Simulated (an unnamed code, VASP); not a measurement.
## CsSnBr3: VASP beside the unnamed code

Aim: how closely do two programs agree when they are given the same cell, functional and k mesh?

Calculated with the unnamed code; plane waves, with VASP 6.6.1 beside it; electric field gradients at LDA, electric field gradients at PBE and electric field gradients at PBEsol.

### Step 1. Starting point

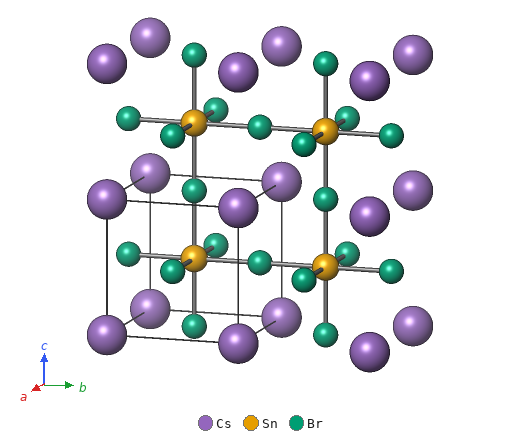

The starting structure, seen slightly off an axis (caesium purple, tin orange, bromine teal). 1×2×2 cells are drawn. Some periodic images of atoms are drawn too.

### Step 2. The unnamed code: electric field gradients, LDA

The unnamed code runs on its default PAW (the set named soft_2) files.

Field gradients test the density near the nuclei, where the PAW reconstruction matters most.

input.yaml reads:

```yaml
crystal:
  lattice:
    - [5.83900561, 0.0, 0.0]
    - [0.0, 5.83900561, 0.0]
    - [0.0, 0.0, 5.83900561]
  atoms:
    - { symbol: Cs, position: [0.0, 0.0, 0.0] }
    - { symbol: Sn, position: [0.5, 0.5, 0.5] }
    - { symbol: Br, position: [0.5, 0.0, 0.5] }
    - { symbol: Br, position: [0.5, 0.5, 0.0] }
    - { symbol: Br, position: [0.0, 0.5, 0.5] }
hamiltonian:
  xc: lda
  pseudopotentials: { kind: paw }
kpoints:
  mp_grid: { grid: [5, 5, 5] }
scf:
  occupations: { method: fermi_dirac, width: 0.05 }
  n_extra_bands: 5
output:
  forces: true
  stress: true
  eigenvalues: true
  efg: {}
```

On the command line:

```
$ dft run input.yaml --threads 2 --pin off --max-ram 4608MiB --backend cpu --events-out ev --progress --plain --runs-dir out
```

Numbers of over 12 decimals in the logs are rounded to 6 here.

The log of the run:

```text
scf.n_extra_bands = 5 over 22 filled bands (N_el = 44.0): the run solves 27 bands
Sn, Cs: output.efg is read without spin–orbit coupling, which moves field gradients at and beside such atoms by some per cent and up to a factor of two; PAW files take it under magnetization.noncollinear and magnetization.spin_orbit
Engine: dft, aarch64-unknown-linux-gnu
Pseudopotentials: kind: paw
Pseudopotential: Cs, paw, valence charge 9, recommended cutoff 420 eV (normal), Cs.paw
Pseudopotential: Sn, paw, valence charge 14, recommended cutoff 420 eV (normal), Sn.paw
Pseudopotential: Br, paw, valence charge 7, recommended cutoff 420 eV (normal), Br.paw
Functional definition: SPW92
  exchange = slater_x
  correlation = pw_c
Crystal: 5 atoms, lattice volume = 199.075 Å³
Basis set: ecut = 420 eV, 3887 PW (Γ)
Bands: 27, of which v1, the nominal top of the filled ones, is band 22 counted from 1 (21 counted from 0)
Symmetry: 48 space group operations
Space group: Pm-3m (ITA 221), of the structure as read, at distance tolerance 5.8e-5 Å
k-points: 10 of 125
Non-local potential: Cs, projectors of the file, l = 0: 3, l = 1: 2, l = 2: 2, l = 3: 2
Non-local potential: Sn, projectors of the file, l = 0: 2, l = 1: 2, l = 2: 2, l = 3: 2
Non-local potential: Br, projectors of the file, l = 0: 2, l = 1: 2, l = 2: 2
PAW form: soft (Blöchl's): semilocal exchange-correlation on the pseudo side does not see the compensation charge
PAW frozen core: Cs, regenerated for the run's functional, and the local potential with it (the file was generated under x = pbe(κ = 0.804, μ = 0.219515), c = pbe(β = 0.066725))
PAW frozen core: Sn, regenerated for the run's functional, and the local potential with it (the file was generated under x = pbe(κ = 0.804, μ = 0.219515), c = pbe(β = 0.066725))
PAW frozen core: Br, regenerated for the run's functional, and the local potential with it (the file was generated under x = pbe(κ = 0.804, μ = 0.219515), c = pbe(β = 0.066725))
PAW one-centre angular grid: Cs, 194 points (default); XC on 64 Gauss nodes
PAW one-centre angular grid: Sn, 590 points (default); XC on 64 Gauss nodes
PAW one-centre angular grid: Br, 110 points (default); XC on 64 Gauss nodes
Initial density: superposition of atomic densities (neutral atoms: chi_scale 0, normalization atom), corrected by the library's trained network
Initial wavefunctions: pseudopotential atomic-orbital guess
Functional: x = slater, c = lda
SCF iter   1: F=—  HF=-19471.856844 eV  |F-HF|=—  |Δ(HF+E_count)|=         —  Δρ=3.77e-3  dr2=2.05e-2  ethr=1.77e-3  ⟨swp⟩=7.1  Hψ=1408  notcnv=0
preconditioner: auto → Resta (q_TF=auto, 2.121 Å⁻¹)  ε∞=3.2  [insulator: Δε(μ)=1.830 eV  Ē_g=9.961 eV  σ=0.050 eV  W_gap=1.00  n_scr=26 (ndim 8)  ℏωp=14.9 eV  f_vac=0.047  D(μ)=0.00/eV (n_scr^D=0)  ε∞_Penn≈3.2]
SCF iter   2: F=—  HF=-19471.851205 eV  |F-HF|=—  |Δ(HF+E_count)|=   5.64e-3  Δρ=1.94e-3  dr2=6.50e-3  ethr=4.66e-5  ⟨swp⟩=2.8  Hψ=553  notcnv=0  defer=3
SCF iter   3: F=—  HF=-19471.849632 eV  |F-HF|=—  |Δ(HF+E_count)|=   1.57e-3  Δρ=2.71e-4  dr2=2.66e-4  ethr=1.48e-5  ⟨swp⟩=3.0  Hψ=501  notcnv=0  defer=4
SCF iter   4: F=—  HF=-19471.849615 eV  |F-HF|=—  |Δ(HF+E_count)|=   1.69e-5  Δρ=7.09e-5  dr2=2.16e-5  ethr=6.05e-7  ⟨swp⟩=3.0  Hψ=473  notcnv=0  defer=4
SCF iter   5: F=—  HF=-19471.849613 eV  |F-HF|=—  |Δ(HF+E_count)|=   2.44e-6  Δρ=3.00e-5  dr2=2.21e-6  ethr=4.90e-8  ⟨swp⟩=2.0  Hψ=474  notcnv=0  defer=5
SCF iter   6: F=-19471.849612 eV  HF=-19471.849612 eV  |F-HF|=3.13e-9  |Δ(HF+E_count)|=   7.49e-7  Δρ=4.60e-6  dr2=6.28e-8  ethr=2.27e-10  ⟨swp⟩=8.8  Hψ=1615  notcnv=0
SCF 1 converged in 6 iterations: F = -19471.849612 eV  dr2 = 6.28e-8
  greatest PAW one-centre occupation: 0.993 electrons in one spin orbital (limit 2), on the Sn atom at site 1 (counted from 0), in its partial waves of l = 2
SCF converged after 6 iterations
Free energy (F): -19471.849612 eV
Harris-Foulkes:  -19471.849612 eV  (|F-HF|=3.13e-9)
Internal energy: -19471.849612 eV  (E = F + TS)
E sigma→0 (E₀):  -19471.849612 eV
Fermi energy:    4.113205 eV
--- Per-component energies (eV) ---
  E_band       = -301.656543
  E_kinetic    = 727.530466
  E_local      = -2546.707004  (includes V_loc(G=0)·N_el)
  E_nonlocal   = 219.061237
  E_hartree    = 1122.583293
  E_xc         = -1335.162523
  E_vxc        = -539.007203  (∫ρ·V_xc dr)
  E_paw        = -15375.660292  (= ΣΔE_a)
  E_vpaw       = -407.701411  (= ΣTr[D̂ρ^β])
  E_aug_tail   = -0.000002  (compensation charges beyond the density's cutoff)
  E_ewald      = -2284.809775
  E_core_change = 1.314988  (= ΣΔE_core)
  E_smearing   = -0.000000  (= −TS)
  E_closure    = 0.000000  (closes the sum)
  Σ components = -19471.849612   (vs F -19471.849612, Δ=0.00e0)
--- Forces (eV/Å), atoms counted from 1 ---
  atom   1  Cs    -0.00000000     0.00000000    -0.00000000
  atom   2  Sn     0.00000000     0.00000000    -0.00000000
  atom   3  Br     0.00000000     0.00000000    -0.00000000
  atom   4  Br     0.00000000    -0.00000000     0.00000000
  atom   5  Br     0.00000000     0.00000000    -0.00000000
  max |Σ_I F_I| component: 1.10e-29 eV/Å
--- Stress (GPa, compression-positive) ---
       -2.017228      -0.000000       0.000000
       -0.000000      -2.017228       0.000000
        0.000000       0.000000      -2.017228
  P = ⅓ Tr σ = -2.0172 GPa (-20.172 kbar)
--- PAW observables at the nuclei: V_zz in 10²¹ V/m², potentials from the cell's mean, atoms counted from 1 ---
  atom   1  Cs V_zz =    -0.000000   η = 0.0000   by run symmetry: forbidden
            electrostatic potential = -9372.338867 V   contact ρ = none
  atom   2  Sn V_zz =    +0.000000   η = 0.0000   by run symmetry: forbidden
            electrostatic potential = -8166.275344 V   contact ρ = none
  atom   3  Br V_zz =   +25.002584   η = 0.0000   by run symmetry: allowed
            electrostatic potential = -4906.082957 V   contact ρ = none
  atom   4  Br V_zz =   +25.002584   η = 0.0000   by run symmetry: allowed
            electrostatic potential = -4906.082957 V   contact ρ = none
  atom   5  Br V_zz =   +25.002584   η = 0.0000   by run symmetry: allowed
            electrostatic potential = -4906.082957 V   contact ρ = none
--- Band table (eV; the first three rows and the last of 10) ---
  k-point 0: bands = [... 18 lower, 1.2363, 1.3686, 1.3686, 1.3686, 6.1099, 7.2664, 7.2664, 7.9863, ... 1 higher]
  k-point 1: bands = [... 18 lower, 1.1836, 1.3192, 1.3192, 1.3869, 6.5148, 7.5000, 7.5808, 7.8259, ... 1 higher]
  k-point 2: bands = [... 18 lower, 1.1024, 1.2563, 1.2563, 1.9541, 5.9578, 7.4067, 8.0735, 8.2146, ... 1 higher]
  k-point 9: bands = [... 18 lower, 1.6442, 1.6442, 1.6930, 3.2109, 5.0504, 5.0504, 5.4657, 7.8193, ... 1 higher]
```

The job ended after 5.6 s (2 threads of Arm Neoverse N1, shared host; peak memory 0.5 GiB; 9.8 s of CPU time).

The run ends at a pressure of -2.02 GPa.

### Step 3. VASP: electric field gradients, LDA

The same cell, functional (in two slightly different forms), mesh and smearing now go to VASP, with its own data sets and cutoff.

Lines of VASP's logs that name or quote its potential files are left out.

INCAR reads:

```
SYSTEM = CsSnBr3
PREC = Accurate
ENCUT = 400
EDIFF = 1E-07
NELM = 100
ISMEAR = -1
SIGMA = 0.05
LREAL = .FALSE.
ALGO = Normal
GGA = CA
NBANDS = 28
LORBIT = 11
LWAVE = .FALSE.
LCHARG = .FALSE.
KPAR = 2
LEFG = .TRUE.
ICORELEVEL = 1
LASPH = .TRUE.
```

POSCAR reads:

```
CsSnBr3
1.0
    5.8390056100      0.0000000000      0.0000000000
    0.0000000000      5.8390056100      0.0000000000
    0.0000000000      0.0000000000      5.8390056100
Cs Sn Br
1 1 3
Direct
    0.0000000000      0.0000000000      0.0000000000
    0.5000000000      0.5000000000      0.5000000000
    0.5000000000      0.0000000000      0.5000000000
    0.5000000000      0.5000000000      0.0000000000
    0.0000000000      0.5000000000      0.5000000000
```

KPOINTS reads:

```
Automatic mesh
0
Gamma
5 5 5
0 0 0
```

Potentials, in the order of the species: Cs_sv, Sn_d and Br (PBE family, release 64).

On the command line:

```
$ mpirun -np 2 vasp_std
```

The log of the run:

```text
[banner, memory and clock lines left out]
running    2 mpi-ranks, on    1 nodes
 distrk:  each k-point on    1 cores,    2 groups
 distr:  one band on    1 cores,    1 groups

 POSCAR found type information on POSCAR CsSnBr
 POSCAR found :  3 types and       5 ions
|                                                                             |
|               ----> ADVICE to this user running VASP <----                  |
|                                                                             |
|     You enforced a specific xc type in the INCAR file but a different       |
|     [... a line on the potential file left out ...]
|     I HOPE YOU KNOW WHAT YOU ARE DOING!                                     |
|                                                                             |

 LDA part: xc-table for (Slater(with rela. corr.)+CA(PZ))
 , standard interpolation
 POSCAR, INCAR and KPOINTS ok, starting setup
 FFT: planning ... GRIDC
 FFT: planning ... GRID_SOFT
 FFT: planning ... GRID
 WAVECAR not read
 entering main loop
       N       E                     dE             d eps       ncg     rms          rms(c)
DAV:   1     0.353590201477E+03    0.35359E+03   -0.16728E+04   560   0.126E+03
DAV:   2     0.290499217106E+02   -0.32454E+03   -0.31244E+03   676   0.301E+02
DAV:   3    -0.165224158163E+02   -0.45572E+02   -0.45130E+02   636   0.124E+02
DAV:   4    -0.183544094129E+02   -0.18320E+01   -0.18223E+01   688   0.303E+01
DAV:   5    -0.184013300741E+02   -0.46921E-01   -0.46875E-01   720   0.445E+00    0.554E+00
DAV:   6    -0.179724387641E+02    0.42889E+00   -0.81125E-01   748   0.550E+00    0.302E+00
DAV:   7    -0.179304468546E+02    0.41992E-01   -0.29213E-01   736   0.266E+00    0.933E-01
DAV:   8    -0.179285584438E+02    0.18884E-02   -0.35791E-02   700   0.156E+00    0.167E-01
DAV:   9    -0.179281473167E+02    0.41113E-03   -0.36537E-03   824   0.401E-01    0.634E-02
DAV:  10    -0.179281622978E+02   -0.14981E-04   -0.29673E-04   712   0.911E-02    0.414E-02
DAV:  11    -0.179281522318E+02    0.10066E-04   -0.77847E-05   748   0.624E-02    0.898E-03
DAV:  12    -0.179281519151E+02    0.31669E-06   -0.96093E-06   700   0.139E-02    0.667E-03
DAV:  13    -0.179281519377E+02   -0.22563E-07   -0.42605E-07   668   0.358E-03
ion   1
     0.0000000     0.0000000     0.0000000    -0.0000000     0.0000000     0.0000000
     0.0000593     0.0000000     0.0000000    -0.0000000     0.0000000     0.0000000
     0.0000817     0.0000000     0.0000000    -0.0000000     0.0000000     0.0000000
     0.0001125     0.0000000     0.0000000    -0.0000000     0.0000000     0.0000000
     0.0001549     0.0000000     0.0000000    -0.0000000     0.0000000     0.0000000

     0.0000000     0.0000000     0.0000000    -0.0000000     0.0000000     0.0000000
     0.0000593     0.0000000     0.0000000    -0.0000000     0.0000000     0.0000000
     0.0000817     0.0000000     0.0000000    -0.0000000     0.0000000     0.0000000
     0.0001125     0.0000000     0.0000000    -0.0000000     0.0000000     0.0000000
     0.0001549     0.0000000     0.0000000    -0.0000000     0.0000000     0.0000000

ion   2
     0.0000000     0.0000000     0.0000000    -0.0000000    -0.0000000    -0.0000000
     0.0000571     0.0000000     0.0000000    -0.0000000    -0.0000000    -0.0000000
     0.0000787     0.0000000     0.0000000    -0.0000000    -0.0000000    -0.0000000
     0.0001083     0.0000000     0.0000000    -0.0000000    -0.0000000    -0.0000000
     0.0001492     0.0000000     0.0000000    -0.0000000    -0.0000000    -0.0000000

     0.0000000    -0.0000000    -0.0000000     0.0000000     0.0000000    -0.0000000
     0.0000571    -0.0000000    -0.0000000     0.0000000     0.0000000    -0.0000000
     0.0000787    -0.0000000    -0.0000000     0.0000000     0.0000000    -0.0000000
     0.0001083    -0.0000000    -0.0000000     0.0000000     0.0000000    -0.0000000
     0.0001492    -0.0000000    -0.0000000     0.0000000     0.0000000    -0.0000000

ion   3
     0.0000000    -0.0000000    -0.0000000     1.6724581     0.0000000     2.8967823
     0.0000501    -0.0000000    -0.0000000     1.6724580     0.0000000     2.8967823
     0.0000689    -0.0000000    -0.0000000     1.6724580     0.0000000     2.8967823
     0.0000949    -0.0000000    -0.0000000     1.6724580     0.0000000     2.8967822
     0.0001307    -0.0000000    -0.0000000     1.6724580     0.0000000     2.8967822

     0.0000000    -0.0000000     0.0000000    94.3727502     0.0000000   163.4583982
     0.0000501    -0.0000000     0.0000000    94.3682596     0.0000000   163.4506203
     0.0000689    -0.0000000     0.0000000    94.3657528     0.0000000   163.4462784
     0.0000949    -0.0000000     0.0000000    94.3616958     0.0000000   163.4392514
     0.0001307    -0.0000000     0.0000000    94.3551618     0.0000000   163.4279342

ion   4
     0.0000000     0.0000000    -0.0000000    -3.3449161    -0.0000000    -0.0000000
     0.0000501     0.0000000    -0.0000000    -3.3449161    -0.0000000    -0.0000000
     0.0000689     0.0000000    -0.0000000    -3.3449161    -0.0000000    -0.0000000
     0.0000949     0.0000000    -0.0000000    -3.3449160    -0.0000000    -0.0000000
     0.0001307     0.0000000    -0.0000000    -3.3449159    -0.0000000    -0.0000000

     0.0000000     0.0000000    -0.0000000  -188.7455005    -0.0000000    -0.0000000
     0.0000501     0.0000000    -0.0000000  -188.7365192    -0.0000000    -0.0000000
     0.0000689     0.0000000    -0.0000000  -188.7315056    -0.0000000    -0.0000000
     0.0000949     0.0000000    -0.0000000  -188.7233915    -0.0000000    -0.0000000
     0.0001307     0.0000000    -0.0000000  -188.7103236    -0.0000000    -0.0000000

ion   5
     0.0000000    -0.0000000    -0.0000000     1.6724581    -0.0000000    -2.8967823
     0.0000501    -0.0000000    -0.0000000     1.6724580    -0.0000000    -2.8967823
     0.0000689    -0.0000000    -0.0000000     1.6724580    -0.0000000    -2.8967823
     0.0000949    -0.0000000    -0.0000000     1.6724580    -0.0000000    -2.8967822
     0.0001307    -0.0000000    -0.0000000     1.6724580    -0.0000000    -2.8967822

     0.0000000     0.0000000     0.0000000    94.3727502     0.0000000  -163.4583982
     0.0000501     0.0000000     0.0000000    94.3682596     0.0000000  -163.4506203
     0.0000689     0.0000000     0.0000000    94.3657528     0.0000000  -163.4462784
     0.0000949     0.0000000     0.0000000    94.3616958     0.0000000  -163.4392514
     0.0001307     0.0000000     0.0000000    94.3551618     0.0000000  -163.4279342

   1 F= -.17928152E+02 E0= -.17928152E+02  d E =-.428216E-08
```

OUTCAR, selected parts (step 3):

```text
ion  position               nearest neighbor table
   1  0.000  0.000  0.000-
   2  0.500  0.500  0.500-   3 2.92   4 2.92   5 2.92   4 2.92   3 2.92   5 2.92
   3  0.500  0.000  0.500-   2 2.92   2 2.92
   4  0.500  0.500  0.000-   2 2.92   2 2.92
   5  0.000  0.500  0.500-   2 2.92   2 2.92

  LATTYP: Found a simple cubic cell.
 ALAT       =     5.8390056100

 Subroutine GETGRP returns: Found 48 space group operations
 (whereof 48 operations were pure point group operations)

The static configuration has the point symmetry O_h .

 Found     10 irreducible k-points:

   k-points           NKPTS =     10   k-points in BZ     NKDIM =     10   number of bands    NBANDS=     28

   dimension x,y,z NGX =    40 NGY =   40 NGZ =   40
   dimension x,y,z NGXF=    80 NGYF=   80 NGZF=   80

   ENCUT  =  400.0 eV  29.40 Ry    5.42 a.u.   9.52  9.52  9.52*2*pi/ulx,y,z

   NELECT =      44.0000    total number of electrons

 k-points in reciprocal lattice and weights: Automatic mesh
   0.00000000  0.00000000  0.00000000       0.008
   0.20000000  0.00000000  0.00000000       0.048
   0.40000000  0.00000000  0.00000000       0.048
   0.20000000  0.20000000  0.00000000       0.096
   0.40000000  0.20000000  0.00000000       0.192
   0.40000000  0.40000000  0.00000000       0.096
   0.20000000  0.20000000  0.20000000       0.064
   0.40000000  0.20000000  0.20000000       0.192
   0.40000000  0.40000000  0.20000000       0.192
   0.40000000  0.40000000  0.40000000       0.064

 the core state eigenenergies are
   1-  1s -35783.7842  2s  -5607.1753  2p  -5028.5697  3s  -1160.5780  3p   -974.4790
       3d   -701.5800  4s   -213.6999  4p   -154.2207  4d    -67.6959
   2-  1s -29001.9967  2s  -4373.4360  2p  -3925.0686  3s   -839.5486  3p   -693.0977
       3d   -467.8222  4s   -128.2703  4p    -84.0270
   3-  1s -13308.5458  2s  -1725.1183  2p  -1520.5046  3s   -230.4454  3p   -165.8651
       3d    -59.1294
   4-  1s -13308.5458  2s  -1725.1183  2p  -1520.5046  3s   -230.4454  3p   -165.8651
       3d    -59.1294
   5-  1s -13308.5458  2s  -1725.1183  2p  -1520.5046  3s   -230.4454  3p   -165.8651
       3d    -59.1294

 E-fermi :   1.7692

 k-point     1 :       0.0000    0.0000    0.0000
  band No.  band energies     occupation
    ...
     18      -1.1182      2.00000
     19      -1.1182      2.00000
     20      -0.9858      2.00000
     21      -0.9858      2.00000
     22      -0.9858      2.00000
     23       3.7621      0.00000
     24       4.8959      0.00000
     25       4.8959      0.00000
     26       5.6126      0.00000
     27       5.6126      0.00000
    ...

 k-point     2 :       0.2000    0.0000    0.0000
  band No.  band energies     occupation
    ...
     18      -1.1745      2.00000
     19      -1.1720      2.00000
     20      -1.0358      2.00000
     21      -1.0358      2.00000
     22      -0.9659      2.00000
     23       4.1678      0.00000
     24       5.1347      0.00000
     25       5.2123      0.00000
     26       5.4783      0.00000
     27       5.7602      0.00000
    ...

 k-point     3 :       0.4000    0.0000    0.0000
  band No.  band energies     occupation
    ...
     18      -1.2815      2.00000
     19      -1.2548      2.00000
     20      -1.0998      2.00000
     21      -1.0998      2.00000
     22      -0.3881      2.00000
     23       3.6088      0.00000
     24       5.0566      0.00000
     25       5.7166      0.00000
     26       5.8477      0.00000
     27       6.0792      0.00000
    ...

  Total       -2.4949476     -2.4949476     -2.4949476      0.0000000      0.0000000     -0.0000000
  in kB      -20.0796127    -20.0796127    -20.0796127      0.0000000      0.0000000     -0.0000000
  external PRESSURE =     -20.0796127 kB  Pullay stress =       0.0000000 kB

  energy-cutoff  :      400.00
  volume of cell :      199.07
      direct lattice vectors                 reciprocal lattice vectors
     5.839005610  0.000000000  0.000000000     0.171262038  0.000000000  0.000000000
     0.000000000  5.839005610  0.000000000     0.000000000  0.171262038  0.000000000
     0.000000000  0.000000000  5.839005610     0.000000000  0.000000000  0.171262038

 POSITION                                       TOTAL-FORCE (eV/Angst)
 -----------------------------------------------------------------------------------
      0.00000      0.00000      0.00000         0.000000      0.000000      0.000000
      2.91950      2.91950      2.91950         0.000000      0.000000      0.000000
      2.91950      0.00000      2.91950         0.000000      0.000000      0.000000
      2.91950      2.91950      0.00000         0.000000      0.000000      0.000000
      0.00000      2.91950      2.91950         0.000000      0.000000      0.000000
 -----------------------------------------------------------------------------------
    total drift:                                0.000000      0.000000     -0.000000

  FREE ENERGIE OF THE ION-ELECTRON SYSTEM (eV)
  ---------------------------------------------------
  free  energy   TOTEN  =       -17.9281519377 eV

  energy  without entropy=      -17.9281519334  energy(sigma->0) =      -17.92815194

 Electric field gradients after diagonalization (V/A^2)
 (convention: |V_zz| > |V_xx| > |V_yy|)
----------------------------------------------------------------------
 ion       V_xx      V_yy      V_zz     asymmetry (V_yy - V_xx)/ V_zz
----------------------------------------------------------------------
   1      -0.000    -0.000    -0.000      -0.723
   2       0.000    -0.000    -0.000       0.998
   3    -119.282  -119.282   238.564       0.000
   4    -119.282  -119.282   238.564       0.000
   5    -119.282  -119.282   238.564       0.000
----------------------------------------------------------------------

 total charge
# of ion       s       p       d       tot
------------------------------------------
    1        1.887   4.665   0.013   6.565
    2        1.409   0.603  10.003  12.015
    3        1.607   3.195   0.010   4.812
    4        1.607   3.195   0.010   4.812
    5        1.607   3.195   0.010   4.812
--------------------------------------------------
tot          8.118  14.852  10.045  33.015

[... 3 further parts left out ...]
```

The run ends at a pressure of -2.01 GPa.

(Part 1 of 2 ends here.)

[Lines on the potential files, build, host, timing and source positions are cut from VASP's logs without a mark.]

[Logs are printed without paths, hosts, clocks, repeated set-up lines and the standing remarks that a program may print on its own settings, such as how far it seeks lower states.]

[Hosts, paths, dates, database ids (printed as entryN), source tags and the programs' standing remarks are cut or masked in the printed files.]
